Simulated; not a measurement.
## Single-point calculation of Cr₂GeC (part 1 of 2)

System: Cr₂GeC (P6₃/mmc, 16 atoms in the cell).
Method: DFT r2SCAN, scalar-relativistic, plane waves, PAW, spin-polarised.

The structure derives from a Materials Project entry.

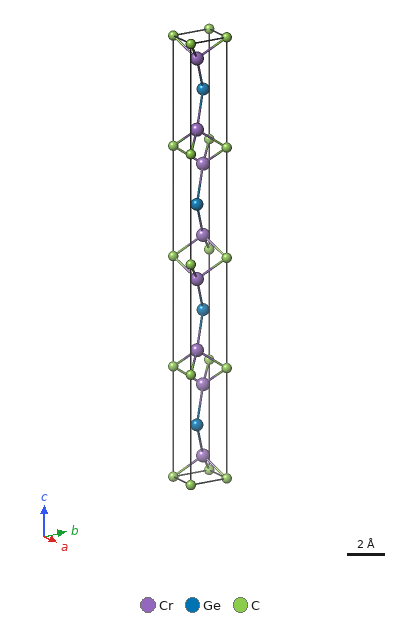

*The structure (ball-and-stick view of the cell of the calculation, seen slightly off an axis).*

Input file:
```yaml
crystal:
  lattice:
    - [2.9799849639, 0.0, 0.0]
    - [-1.489992482, 2.5807426817, 0.0]
    - [0.0, 0.0, 24.4376754138]
  atoms:
    - { symbol: Cr, position: [0.6666666667, 0.3333333333, 0.2943278232], spin: 2.0 }
    - { symbol: Cr, position: [0.3333333333, 0.6666666667, 0.2056721768], spin: 2.0 }
    - { symbol: Cr, position: [0.3333333333, 0.6666666667, 0.0443278232], spin: 2.0 }
    - { symbol: Cr, position: [0.6666666667, 0.3333333333, 0.4556721768], spin: 2.0 }
    - { symbol: Ge, position: [0.6666666667, 0.3333333333, 0.125] }
    - { symbol: Ge, position: [0.3333333333, 0.6666666667, 0.375] }
    - { symbol: C, position: [0.0, 0.0, 0.25] }
    - { symbol: C, position: [0.0, 0.0, 0.0] }
    - { symbol: Cr, position: [0.6666666667, 0.3333333333, 0.7943278232], spin: 2.0 }
    - { symbol: Cr, position: [0.3333333333, 0.6666666667, 0.7056721768], spin: 2.0 }
    - { symbol: Cr, position: [0.3333333333, 0.6666666667, 0.5443278232], spin: 2.0 }
    - { symbol: Cr, position: [0.6666666667, 0.3333333333, 0.9556721768], spin: 2.0 }
    - { symbol: Ge, position: [0.6666666667, 0.3333333333, 0.625] }
    - { symbol: Ge, position: [0.3333333333, 0.6666666667, 0.875] }
    - { symbol: C, position: [0.0, 0.0, 0.75] }
    - { symbol: C, position: [0.0, 0.0, 0.5] }
basis:
  ecutwfc: 500
  ecutrho_ratio: 4
kpoints:
  mp_grid: { grid: [10, 10, 1] }
hamiltonian:
  xc: r2scan
scf:
  occupations: { method: gaussian, width: 0.05 }
  lower_state_search: "off"
output:
  forces: true
  stress: true
  eigenvalues: true
  populations: true
magnetization:
  spin_polarized: true
```

Launched with:
```bash
dft run input.yaml --threads 4 --pin off --max-ram 10240MiB --backend cpu --events-out ev --progress --plain --runs-dir out
```

Log:
```
Engine: dft, x86_64-unknown-linux-gnu
Pseudopotentials: kind: paw
Pseudopotential: Cr, paw, valence charge 14, recommended cutoff 500 eV (meta_gga), Cr.paw
Pseudopotential: Ge, paw, valence charge 14, recommended cutoff 500 eV (meta_gga), Ge.paw
Pseudopotential: C, paw, valence charge 4, recommended cutoff 500 eV (meta_gga), C.paw
Functional definition: r2SCAN
  parameter k0 = 0.174
  parameter k1 = 0.065
  parameter a1 = 4.9479
  exchange = r2scan_x(k0 = k0, k1 = k1, a1 = a1)
  correlation = r2scan_c
Crystal: 16 atoms, lattice volume = 187.940 Å³
Basis set: ecut = 500 eV, 4865 PW (Γ), exchange–correlation on 96×96×720 points (64 copies of the dense FFT grid, shifted against one another)
Bands: 120, of which v1, the nominal top of the filled ones, is band 92 counted from 1 (91 counted from 0)
Symmetry: 48 space group operations
Space group: P63/mmc (ITA 194), of the structure as read, at distance tolerance 5.7e-5 Å
Magnetic group: BNS 194.263 (UNI 1493), of the structure as read, at distance tolerance 5.7e-5 Å
k-points: 14 of 100
Non-local potential: Cr, projectors of the file, l = 0: 3, l = 1: 2, l = 2: 3, l = 3: 1
Non-local potential: Ge, projectors of the file, l = 0: 2, l = 1: 2, l = 2: 3, l = 3: 1
Non-local potential: C, projectors of the file, l = 0: 2, l = 1: 2, l = 2: 1
PAW form: soft (Blöchl's): semilocal exchange-correlation on the pseudo side does not see the compensation charge
PAW frozen core: Cr, regenerated for the run's functional (the file was generated under x = pbe(κ = 0.804, μ = 0.2195149727645171), c = pbe(β = 0.06672455060314922))
PAW frozen core: Ge, regenerated for the run's functional (the file was generated under x = pbe(κ = 0.804, μ = 0.2195149727645171), c = pbe(β = 0.06672455060314922))
PAW frozen core: C, regenerated for the run's functional (the file was generated under x = pbe(κ = 0.804, μ = 0.2195149727645171), c = pbe(β = 0.06672455060314922))
PAW one-centre angular grid: Cr, 590 points (default); XC on 160 Gauss nodes
PAW one-centre angular grid: Ge, 590 points (default); XC on 160 Gauss nodes
PAW one-centre angular grid: C, 302 points (default); XC on 239 of its mesh's 2573 points in the sphere
Initial density: superposition of atomic densities (chi_scale 0.1, normalization cell, long waves kept (reshape's long-wave potential 0.21 eV rms))
Starting moments: Σ|m| = 16 μB on 8 of 16 sites
Initial wavefunctions: pseudopotential atomic-orbital guess
Functional: x = r2scan, c = r2scan; τ floored in thin density (d = 2e-4 eV/Å³)
SCF iter   1: F=-45194.102678 eV  HF=-45297.025155 eV  |F-HF|=1.03e2  |Δ(HF+E_count)|=         —  Δρ=1.66e-1 (↑1.66e-1 ↓7.72e-2)  dr2=1.19e2  dr2_τ=1.33e0  dr2_m=5.84e0  M=9.987 μB ∫|m|=11.097 μB  β_m=0.30  ethr=3.10e-3  ⟨swp⟩=5.6  Hψ=10852  notcnv=0  defer=11
preconditioner: auto → Kerker (q_TF=auto, 2.719 Å⁻¹)  [metal: Δε(μ)=0.011 eV  Ē_g=15.597 eV  σ=0.050 eV  W_gap=0.13  n_scr=74 (ndim 8)  ℏωp=29.7 eV  f_vac=0.000  D(μ)=15.54/eV (n_scr^D=168)]
spin=Collinear: Kerker preconditioning applied to the charge; magnetization (m = ρ↑ − ρ↓) channel mixes plain (no charge-response kernel on spin).
SCF iter   2: F=-45274.394356 eV  HF=-45279.920898 eV  |F-HF|=5.53e0  |Δ(HF+E_count)|=    1.71e1  Δρ=3.64e-2 (↑2.98e-2 ↓3.64e-2)  dr2=9.18e0  dr2_τ=2.06e-1  dr2_m=2.17e-1  M=13.276 μB ∫|m|=14.823 μB  β_m=1.00  ethr=3.10e-3  ⟨swp⟩=3.1  Hψ=7241  notcnv=0  defer=423  κ⁻¹=1.0e0(r=1)
SCF iter   3: F=-45279.388008 eV  HF=-45279.666886 eV  |F-HF|=2.79e-1  |Δ(HF+E_count)|=   2.54e-1  Δρ=2.24e-2 (↑2.24e-2 ↓2.09e-2)  dr2=1.28e0  dr2_τ=5.67e-2  dr2_m=3.47e-1  M=14.357 μB ∫|m|=16.706 μB  β_m=1.00  ethr=3.10e-3  ⟨swp⟩=2.2  Hψ=5254  notcnv=0  defer=420  κ⁻¹=6.1e-3(r=2)
SCF iter   4: F=-45279.988240 eV  HF=-45279.513826 eV  |F-HF|=4.74e-1  |Δ(HF+E_count)|=   1.53e-1  Δρ=9.02e-3 (↑8.55e-3 ↓9.02e-3)  dr2=1.97e-1  dr2_τ=8.46e-3  dr2_m=5.44e-2  M=14.870 μB ∫|m|=17.573 μB  β_m=1.00  ethr=6.94e-4  ⟨swp⟩=2.9  Hψ=4549  notcnv=0  defer=420  κ⁻¹=4.0e-4(r=3)
SCF iter   5: F=-45280.092326 eV  HF=-45279.777447 eV  |F-HF|=3.15e-1  |Δ(HF+E_count)|=   2.64e-1  Δρ=8.68e-3 (↑8.68e-3 ↓4.32e-3)  dr2=9.78e-2  dr2_τ=3.47e-3  dr2_m=5.76e-2  M=15.441 μB ∫|m|=18.363 μB  β_m=1.00  ethr=1.07e-4  ⟨swp⟩=2.3  Hψ=6289  notcnv=0  defer=410  κ⁻¹=9.4e-5(r=4)
SCF iter   6: F=-45280.163791 eV  HF=-45279.879857 eV  |F-HF|=2.84e-1  |Δ(HF+E_count)|=   1.02e-1  Δρ=3.26e-3 (↑3.09e-3 ↓3.26e-3)  dr2=1.53e-2  dr2_τ=1.03e-3  dr2_m=1.56e-2  M=15.733 μB ∫|m|=18.778 μB  β_m=1.00  ethr=5.32e-5  ⟨swp⟩=2.2  Hψ=4512  notcnv=0  defer=405  κ⁻¹=3.9e-6(r=5)
SCF iter   7: F=-45280.195042 eV  HF=-45280.000353 eV  |F-HF|=1.95e-1  |Δ(HF+E_count)|=   1.20e-1  Δρ=3.22e-3 (↑3.22e-3 ↓2.85e-3)  dr2=1.76e-2  dr2_τ=4.96e-4  dr2_m=1.42e-2  M=16.034 μB ∫|m|=19.153 μB  β_m=1.20  ethr=8.31e-6  ⟨swp⟩=2.0  Hψ=4300  notcnv=0  defer=405
Mixer restart at iter 7: flushing history
spin-set hold released at iteration 7 (site moments contracting): the magnetisation degrees of freedom join the quasi-Newton model from the next iteration; the mixer history was flushed
SCF iter   8: F=-45280.219234 eV  HF=-45280.073770 eV  |F-HF|=1.45e-1  |Δ(HF+E_count)|=   7.34e-2  Δρ=3.74e-3 (↑3.74e-3 ↓2.05e-3)  dr2=2.72e-2  dr2_τ=5.33e-4  dr2_m=1.25e-2  M=16.395 μB ∫|m|=19.574 μB  β_m=1.20  ethr=8.31e-6  ⟨swp⟩=2.1  Hψ=4273  notcnv=0  defer=405  κ⁻¹=1.0e0(r=1)
SCF iter   9: F=-45280.206913 eV  HF=-45280.045459 eV  |F-HF|=1.61e-1  |Δ(HF+E_count)|=   2.83e-2  Δρ=4.00e-3 (↑4.00e-3 ↓2.26e-3)  dr2=2.81e-2  dr2_τ=6.21e-4  dr2_m=1.50e-2  M=16.253 μB ∫|m|=19.410 μB  β_m=1.20  ethr=8.31e-6  ⟨swp⟩=1.5  Hψ=3367  notcnv=0  defer=405  κ⁻¹=3.5e-2(r=2)
SCF iter  10: F=-45280.309239 eV  HF=-45280.280017 eV  |F-HF|=2.92e-2  |Δ(HF+E_count)|=   2.35e-1  Δρ=9.33e-4 (↑9.33e-4 ↓7.58e-4)  dr2=5.37e-3  dr2_τ=5.60e-5  dr2_m=2.71e-4  M=17.474 μB ∫|m|=20.889 μB  β_m=1.20  ethr=8.31e-6  ⟨swp⟩=2.6  Hψ=6578  notcnv=0  defer=402  κ⁻¹=4.3e-4(r=3)
SCF iter  11: F=-45280.313986 eV  HF=-45280.305007 eV  |F-HF|=8.98e-3  |Δ(HF+E_count)|=   2.50e-2  Δρ=1.23e-3 (↑1.23e-3 ↓6.99e-4)  dr2=2.95e-3  dr2_τ=5.82e-5  dr2_m=1.19e-3  M=17.534 μB ∫|m|=21.004 μB  β_m=1.20  ethr=2.92e-6  ⟨swp⟩=2.2  Hψ=6136  notcnv=0  defer=396  κ⁻¹=2.7e-4(r=4)
SCF iter  12: F=-45280.316235 eV  HF=-45280.315851 eV  |F-HF|=3.83e-4  |Δ(HF+E_count)|=   1.08e-2  Δρ=1.75e-3 (↑1.75e-3 ↓1.32e-3)  dr2=1.38e-3  dr2_τ=1.35e-4  dr2_m=3.90e-3  M=17.619 μB ∫|m|=21.226 μB  β_m=1.20  ethr=1.60e-6  ⟨swp⟩=2.4  Hψ=6039  notcnv=0  defer=396  κ⁻¹=1.9e-4(r=5)
SCF iter  13: F=-45280.310790 eV  HF=-45280.305444 eV  |F-HF|=5.35e-3  |Δ(HF+E_count)|=   1.04e-2  Δρ=3.27e-3 (↑3.27e-3 ↓2.09e-3)  dr2=4.85e-3  dr2_τ=4.00e-4  dr2_m=1.21e-2  M=17.487 μB ∫|m|=20.934 μB  β_m=1.20  ethr=7.50e-7  ⟨swp⟩=2.7  Hψ=6531  notcnv=0  defer=390  κ⁻¹=7.1e-5(r=6)
SCF iter  14: F=-45280.316619 eV  HF=-45280.315589 eV  |F-HF|=1.03e-3  |Δ(HF+E_count)|=   1.01e-2  Δρ=1.31e-3 (↑1.31e-3 ↓9.21e-4)  dr2=6.10e-4  dr2_τ=7.01e-5  dr2_m=2.08e-3  M=17.564 μB ∫|m|=21.087 μB  β_m=1.20  ethr=7.50e-7  ⟨swp⟩=2.2  Hψ=5881  notcnv=0  defer=390  κ⁻¹=6.6e-5(r=7)
SCF iter  15: F=-45280.316697 eV  HF=-45280.316013 eV  |F-HF|=6.85e-4  |Δ(HF+E_count)|=   4.24e-4  Δρ=1.24e-3 (↑1.24e-3 ↓8.32e-4)  dr2=5.46e-4  dr2_τ=6.13e-5  dr2_m=1.81e-3  M=17.569 μB ∫|m|=21.098 μB  β_m=1.20  ethr=3.31e-7  ⟨swp⟩=1.6  Hψ=3506  notcnv=0  defer=389  κ⁻¹=6.6e-5(r=8)
SCF iter  16: F=-45280.317317 eV  HF=-45280.317279 eV  |F-HF|=3.84e-5  |Δ(HF+E_count)|=   1.27e-3  Δρ=2.27e-4 (↑2.27e-4 ↓1.20e-4)  dr2=3.99e-5  dr2_τ=1.78e-6  dr2_m=4.64e-5  M=17.591 μB ∫|m|=21.158 μB  β_m=1.20  ethr=2.97e-7  ⟨swp⟩=2.0  Hψ=4917  notcnv=0  defer=389  κ⁻¹=1.5e-5(r=8)
SCF iter  17: F=-45280.317159 eV  HF=-45280.317152 eV  |F-HF|=6.84e-6  |Δ(HF+E_count)|=   1.27e-4  Δρ=5.50e-5 (↑5.50e-5 ↓2.95e-5)  dr2=5.71e-6  dr2_τ=1.22e-7  dr2_m=1.63e-6  M=17.594 μB ∫|m|=21.168 μB  β_m=1.20  ethr=2.17e-8  ⟨swp⟩=2.4  Hψ=5520  notcnv=0  defer=389  κ⁻¹=6.3e-6(r=8)
SCF iter  18: F=-45280.317157 eV  HF=-45280.317147 eV  |F-HF|=1.04e-5  |Δ(HF+E_count)|=   5.25e-6  Δρ=1.12e-4 (↑1.12e-4 ↓7.89e-5)  dr2=4.07e-6  dr2_τ=4.95e-7  dr2_m=1.52e-5  M=17.597 μB ∫|m|=21.176 μB  β_m=1.20  ethr=3.10e-9  ⟨swp⟩=2.2  Hψ=5594  notcnv=0  defer=389  κ⁻¹=1.9e-6(r=8)
SCF iter  19: F=-45280.317164 eV  HF=-45280.317163 eV  |F-HF|=7.64e-7  |Δ(HF+E_count)|=   1.56e-5  Δρ=8.75e-6 (↑8.75e-6 ↓8.09e-6)  dr2=3.95e-7  dr2_τ=3.35e-9  dr2_m=2.54e-8  M=17.595 μB ∫|m|=21.170 μB  β_m=1.20  ethr=2.21e-9  ⟨swp⟩=2.2  Hψ=5594  notcnv=0  defer=389  κ⁻¹=8.9e-7(r=8)
SCF iter  20: F=-45280.317164 eV  HF=-45280.317163 eV  |F-HF|=4.58e-7  |Δ(HF+E_count)|=   5.17e-7  Δρ=1.00e-5 (↑1.00e-5 ↓5.18e-6)  dr2=1.06e-7  dr2_τ=3.82e-9  dr2_m=7.74e-8  M=17.595 μB ∫|m|=21.169 μB  β_m=1.20  ethr=2.15e-10  ⟨swp⟩=2.0  Hψ=5443  notcnv=0  defer=389  κ⁻¹=9.9e-7(r=8)
SCF iter  21: F=-45280.317164 eV  HF=-45280.317164 eV  |F-HF|=7.24e-8  |Δ(HF+E_count)|=   4.48e-7  Δρ=2.35e-6 (↑2.08e-6 ↓2.35e-6)  dr2=2.51e-8  dr2_τ=2.33e-10  dr2_m=1.90e-10  M=17.594 μB ∫|m|=21.168 μB  β_m=1.20  ethr=5.43e-11  ⟨swp⟩=9.8  Hψ=13271  notcnv=0  κ⁻¹=9.5e-7(r=8)
SCF iter  22: F=-45280.317164 eV  HF=-45280.317164 eV  |F-HF|=1.43e-8  |Δ(HF+E_count)|=   6.67e-8  Δρ=2.20e-6 (↑1.66e-6 ↓2.20e-6)  dr2=9.67e-9  dr2_τ=1.75e-10  dr2_m=3.51e-9  M=17.594 μB ∫|m|=21.168 μB  ethr=1.36e-11  ⟨swp⟩=3.0  Hψ=7108  notcnv=0
SCF 1 converged in 22 iterations: F = -45280.317164 eV  dr2 = 9.67e-9
  greatest PAW one-centre occupation: 1.000 electrons in one spin orbital (limit 2), on the Cr atom at site 11 (counted from 0), in its partial waves of l = 0
```

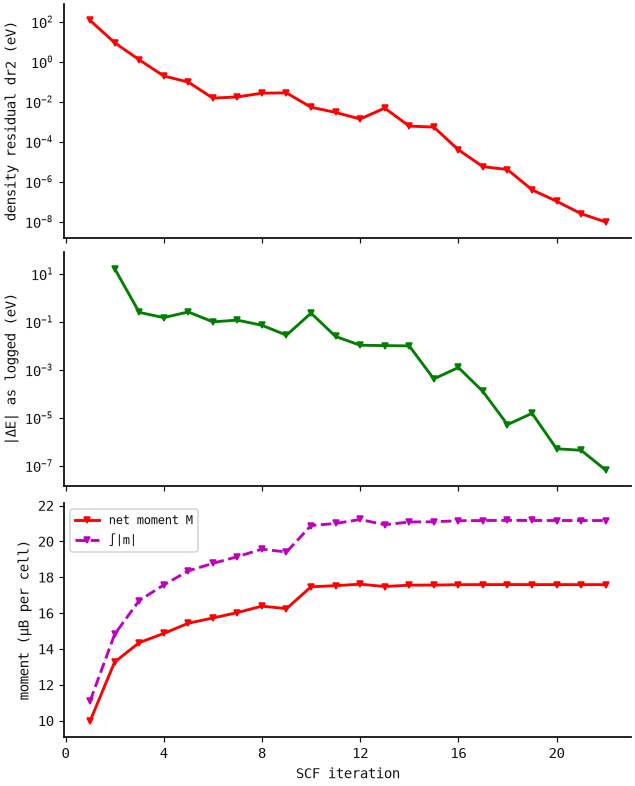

*Convergence of the self-consistent field: density residual dr2, size of the energy change and magnetic moment against the SCF iteration.*

The residual comes down, with one marked jump up, by a factor of about 4, at step 13. The net moment goes from 10.0 to 17.6 μB per cell.

```
this state was not tested for a lower state beside it, because the mixer in use, unlike msr1, does not test its closes by its own steps (another_mixer; see scf.mixing.algorithm and scf.lower_state_search)
SCF converged after 22 iterations
Magnetization: 17.5944 μB (100.7972 up, 83.2028 down)
Absolute magnetization: 21.1613 μB (∫|ρ↑−ρ↓|, with the PAW one-centre terms)
Spin contamination: 0.7668 ħ² per cell (⟨S²⟩ above its minimum at these occupations)
Per-site moments (μB) at R_I (Å): [(2.0317824436785203, 0.8386618129945552), (2.031782443678521, 0.8386618129945552), (2.0317824436785186, 0.8386618129945552), (2.031782443678518, 0.838661812994555), (-0.10404781236122934, 1.0793542342538194), (-0.10404781236122897, 1.079354234253819), (-0.24703743332403838, 0.8386618129945552), (-0.24703743332403852, 0.838661812994555), (2.031782443678518, 0.838661812994555), (2.0317824436785177, 0.8386618129945541), (2.0317824436785186, 0.838661812994555), (2.0317824436785195, 0.838661812994555), (-0.10404781236122941, 1.0793542342538198), (-0.10404781236122942, 1.0793542342538198), (-0.247037433324038, 0.8386618129945541), (-0.2470374333240384, 0.838661812994555)]
Free energy (F): -45280.317164 eV
Harris-Foulkes:  -45280.317164 eV  (|F-HF|=1.43e-8)
Internal energy: -45280.309544 eV  (E = F + TS)
E sigma→0 (E₀):  -45280.313354 eV
Entropy (-TS):   -0.007619 eV (-0.476 meV/atom)
Fermi energy:    15.813388 eV
--- Per-component energies (eV) ---
  E_band       = -1795.127689
  E_kinetic    = 3557.783514
  E_local      = -19003.293550  (includes V_loc(G=0)·N_el)
  E_nonlocal   = 2438.024956
  E_hartree    = 8273.150327
  E_xc         = -1569.716664
  E_vxc        = -2137.750178  (∫ρ·V_xc dr)
  E_paw        = -18175.224119  (= ΣΔE_a)
  E_vpaw       = -3326.005781  (= ΣTr[D̂ρ^β])
  E_aug_tail   = 0.001930  (compensation charges beyond the density's cutoff)
  E_vtau       = 129.805800  (kinetic-family band-sum trace: ∫τ·v_τ [+ j·A + Jᵃ·Aᵃ] dr)
  E_ewald      = -20794.415163
  E_core_change = -6.620777  (= ΣΔE_core)
  E_smearing   = -0.007619  (= −TS)
  E_closure    = 0.000000  (closes the sum)
  Σ components = -45280.317164   (vs F -45280.317164, Δ=0.00e0)
```

The r2SCAN single point behind this (16 atoms in its input) needed 29 s of wall time on 4 threads of Intel Xeon Platinum 8488C (Sapphire Rapids), with a peak memory of 1.7 GiB. The host was shared, so the time is rough. The program was a development build.
